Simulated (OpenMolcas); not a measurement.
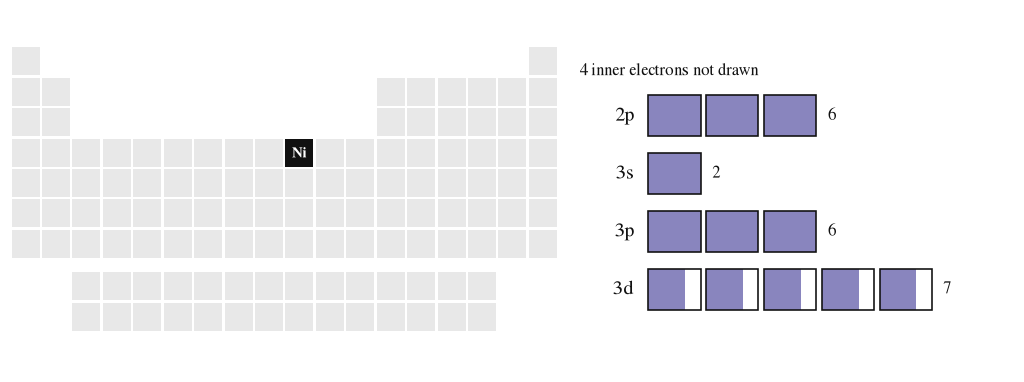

*Left, the place of nickel in the periodic table; right, the outer shells of the leading configuration of the lowest level: a box for each of the 2l + 1 orbitals, shaded by the share of the shell that is filled, with the electron count at the right.*

Multiconfigurational calculation for Ni³⁺

Ni³⁺, among 6 point charges of −1.76 e at 1.67 Å, trigonal prism (D3h), axial distortion 0.86, whose field is part of the energies. Computed at this level: state-averaged SS-CASPT2, IPEA shift 0.25, imaginary shift 0.1 hartree, closed shells 3s 3p correlated, active space 7 electrons in the shell 3d, basis ANO-RCC-VDZP, DKH2 scalar Hamiltonian, spin-orbit coupling by RASSI with atomic mean-field integrals (OpenMolcas).

The input:
```
&GATEWAY
Coord
1

Ni 0.0 0.0 0.0
Basis=ANO-RCC-VDZP
Group=NoSym
NoMove
AngMom=0.0 0.0 0.0
AMFI
XField
6 Angstrom 0
1.122335 0.000000 1.236635 -1.760000
-0.561167 0.971970 1.236635 -1.760000
-0.561167 -0.971970 1.236635 -1.760000
1.122335 0.000000 -1.236635 -1.760000
-0.561167 0.971970 -1.236635 -1.760000
-0.561167 -0.971970 -1.236635 -1.760000
&SEWARD
&RASSCF
FileOrb=start.orb
Symmetry=1
Spin=4
nActEl=7 0 0
Inactive=9
Ras2=5
CIRoot=10 10 1
SDav=10
CIMx=300
Iter=120 100
PrWF=0.3
OrbListing=Nothing
MaxOrb=0
>>> COPY $Project.JobIph JOB001
&RASSCF
FileOrb=start.orb
Symmetry=1
Spin=2
nActEl=7 0 0
Inactive=9
Ras2=5
CIRoot=40 40 1
SDav=40
CIMx=300
Iter=120 100
PrWF=0.3
OrbListing=Nothing
MaxOrb=0
>>> COPY $Project.JobIph JOB002
&RASSI
NrOfJobIphs=2 10 40
1 2 3 4 5 6 7 8 9 10
1 2 3 4 5 6 7 8 9 10 11 12 13 14 15 16 17 18 19 20 21 22 23 24 25 26 27
28 29 30 31 32 33 34 35 36 37 38 39 40
IphNames
JOB001
JOB002
EJob
SpinOrbit
DIPRint=1.0
SOCoupling=1000.0
Subsets=2
Property=9
'ANGMOM' 1 'ANGMOM' 2 'ANGMOM' 3 'MLTPL  1' 1 'MLTPL  1' 2 'MLTPL  1' 3
'AMFI' 1 'AMFI' 2 'AMFI' 3
SOProperty=3
'ANGMOM' 1 'ANGMOM' 2 'ANGMOM' 3
>>> COPY JOB001 $Project.JobIph
&CASPT2
Multistate=10 1 2 3 4 5 6 7 8 9 10
NoMult
Frozen=5
IPEA=0.25
Imaginary=0.1
MaxIter=60
WThr=0.0 0.3 0.05
PrWF=0.5
NoMix
>>> COPY JOB002 $Project.JobIph
&CASPT2
Multistate=40 1 2 3 4 5 6 7 8 9 10 11 12 13 14 15 16 17 18 19 20 21 22
23 24 25 26 27 28 29 30 31 32 33 34 35 36 37 38 39 40
NoMult
Frozen=5
IPEA=0.25
Imaginary=0.1
MaxIter=60
WThr=0.0 0.3 0.05
PrWF=0.5
NoMix
```

The file start.orb holds starting orbitals from an earlier step. A driver script formed the levels outside the program, from RASSI's spin-orbit matrix and the CASPT2 energies (for multi-state variants, the effective Hamiltonian), averaged over the components of each term or state. The log and the time are those of the CASPT2 step.

Hardware: 1 CPU thread, shared host.

Run as:
```bash
OMP_NUM_THREADS=1 MOLCAS_MEM=1689 MOLCAS_PROJECT=a pymolcas a.inp > a.log  # once for each step of the input, in one work folder
```

The program's output (extracts):
```
--- CASPT2 ---
Orbital specifications:
      -----------------------

      Symmetry species                           1
                                                 a
      Frozen orbitals                            5
      Inactive orbitals                          4
      Active orbitals                            5
      Secondary orbitals                        20
      Deleted orbitals                           0
      Number of basis functions                 34
Type of calculation                        SS-CASPT2
      Fock operator                              state-specific
      IPEA shift                                 0.25
      Real shift                                 0.00
      Imaginary shift                            0.10
      The input orbitals will be transformed to quasi-canonical
Reference energy:       -1527.0420120059
      E2 (Non-variational):      -0.3807776104
      Shift correction:          -0.0001190737
      E2 (Variational):          -0.3808966841
      Total energy:           -1527.4229086900
      Residual norm:              0.0000000796
      Reference weight:           0.94737
      Contributions to the CASPT2 correlation energy
      Active & Virtual Only:         -0.1556538816
      One Inactive Excited:          -0.1674688505
      Two Inactive Excited:          -0.0576548782
Reference energy:       -1527.0420120054
      E2 (Non-variational):      -0.3803559698
      Shift correction:          -0.0001162410
      E2 (Variational):          -0.3804722109
      Total energy:           -1527.4224842163
      Residual norm:              0.0000009915
      Reference weight:           0.94756
      Contributions to the CASPT2 correlation energy
      Active & Virtual Only:         -0.1555194759
      One Inactive Excited:          -0.1672412909
      Two Inactive Excited:          -0.0575952030
::    CASPT2 Root  1     Total energy:  -1527.42290869
::    CASPT2 Root  2     Total energy:  -1527.42248422
::    CASPT2 Root  3     Total energy:  -1527.41973694
::    CASPT2 Root  4     Total energy:  -1527.40801758
::    CASPT2 Root  5     Total energy:  -1527.40799788
::    CASPT2 Root  6     Total energy:  -1527.39420938
::    CASPT2 Root  7     Total energy:  -1527.39420787
::    CASPT2 Root  8     Total energy:  -1527.30884396
::    CASPT2 Root  9     Total energy:  -1527.28813965
::    CASPT2 Root 10     Total energy:  -1527.28813751
--- CASPT2 ---
Orbital specifications:
      -----------------------

      Symmetry species                           1
                                                 a
      Frozen orbitals                            5
      Inactive orbitals                          4
      Active orbitals                            5
      Secondary orbitals                        20
      Deleted orbitals                           0
      Number of basis functions                 34
Type of calculation                        SS-CASPT2
      Fock operator                              state-specific
      IPEA shift                                 0.25
      Real shift                                 0.00
      Imaginary shift                            0.10
      The input orbitals will be transformed to quasi-canonical
Reference energy:       -1526.9561064707
      E2 (Non-variational):      -0.3967553334
      Shift correction:          -0.0007150451
      E2 (Variational):          -0.3974703785
      Total energy:           -1527.3535768493
      Residual norm:              0.0000000803
      Reference weight:           0.93645
      Contributions to the CASPT2 correlation energy
      Active & Virtual Only:         -0.1659738801
      One Inactive Excited:          -0.1700123516
      Two Inactive Excited:          -0.0607691017
Reference energy:       -1526.9561064490
      E2 (Non-variational):      -0.3967554055
      Shift correction:          -0.0007150595
      E2 (Variational):          -0.3974704650
      Total energy:           -1527.3535769140
      Residual norm:              0.0000000803
      Reference weight:           0.93645
      Contributions to the CASPT2 correlation energy
      Active & Virtual Only:         -0.1659740370
      One Inactive Excited:          -0.1700122561
      Two Inactive Excited:          -0.0607691124
::    CASPT2 Root  1     Total energy:  -1527.35357685
::    CASPT2 Root  2     Total energy:  -1527.35357691
::    CASPT2 Root  3     Total energy:  -1527.34316385
::    CASPT2 Root  4     Total energy:  -1527.33315473
::    CASPT2 Root  5     Total energy:  -1527.33313324
::    CASPT2 Root  6     Total energy:  -1527.33299472
::    CASPT2 Root  7     Total energy:  -1527.32740531
::    CASPT2 Root  8     Total energy:  -1527.32742871
::    CASPT2 Root  9     Total energy:  -1527.31108506
::    CASPT2 Root 10     Total energy:  -1527.31108519
::    CASPT2 Root 11     Total energy:  -1527.31491759
::    CASPT2 Root 12     Total energy:  -1527.31488803
::    CASPT2 Root 13     Total energy:  -1527.32440839
::    CASPT2 Root 14     Total energy:  -1527.32426332
::    CASPT2 Root 15     Total energy:  -1527.30901484
::    CASPT2 Root 16     Total energy:  -1527.30901494
::    CASPT2 Root 17     Total energy:  -1527.30802338
::    CASPT2 Root 18     Total energy:  -1527.27778124
::    CASPT2 Root 19     Total energy:  -1527.27786032
::    CASPT2 Root 20     Total energy:  -1527.27780192
::    CASPT2 Root 21     Total energy:  -1527.27776918
::    CASPT2 Root 22     Total energy:  -1527.26635761
::    CASPT2 Root 23     Total energy:  -1527.26635845
::    CASPT2 Root 24     Total energy:  -1527.26306236
::    CASPT2 Root 25     Total energy:  -1527.24429297
::    CASPT2 Root 26     Total energy:  -1527.24429217
::    CASPT2 Root 27     Total energy:  -1527.23022280
::    CASPT2 Root 28     Total energy:  -1527.23032763
::    CASPT2 Root 29     Total energy:  -1527.21207237
::    CASPT2 Root 30     Total energy:  -1527.21153293
```

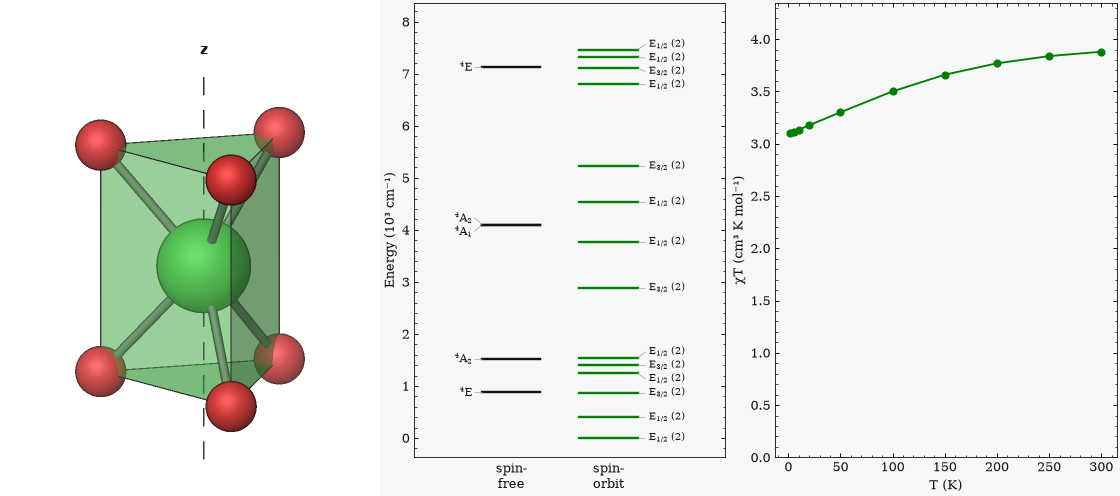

*Ni³⁺ (3d⁷) among 6 point charges of −1.76 e at 1.67 Å, arranged as: trigonal prism (D3h), axial distortion 0.86, with its levels and susceptibility. Labels give the representation in O, Td, D4 or D3 as the site allows (double group for half-integer spin) where it could be assigned and, in brackets, the degeneracy; spin-free states, where drawn, share the zero of the spin-orbit levels. Powder susceptibility by Van Vleck's formula.*

The ground level is E₁/₂, a Kramers doublet, 100 % from states of spin multiplicity 4. Its principal g values are 0.00, 0.00 and 9.95, easy-axis. The next level lies at 395 cm⁻¹ (E₁/₂). The lowest spin-free state is ⁴E, from the free-ion F term; of the same spin there follow at 650 cm⁻¹ (⁴A₂), 3,220 cm⁻¹ (⁴A₁) and 3,230 cm⁻¹ (⁴A₂) above it. χT is 3.10 cm³ K mol⁻¹ at 2 K and 3.88 at 300 K, an effective moment of 5.57 μB.

Results in brief:

- outcome: converged
- energy of the lowest spin-free term: −1527.42270 hartree
- energy of the lowest spin-orbit level: −1527.42669 hartree
- CASPT2 correlation energy: −0.3807 hartree
- largest spread among components of a term: 118.4 cm⁻¹
- lowest reference weight: 0.928
- wall time: 3.9 s

Notes:

The components of ²E, which symmetry makes degenerate, are split by 118 cm⁻¹ in CASPT2, and those of 1 more by over 50 cm⁻¹. This is an artefact; the levels of such states rest on averages and are uncertain by about as much. Limits: point charges lack covalency, field too small at true ligand charges; small active space favours high spin, ground spin may be wrong.
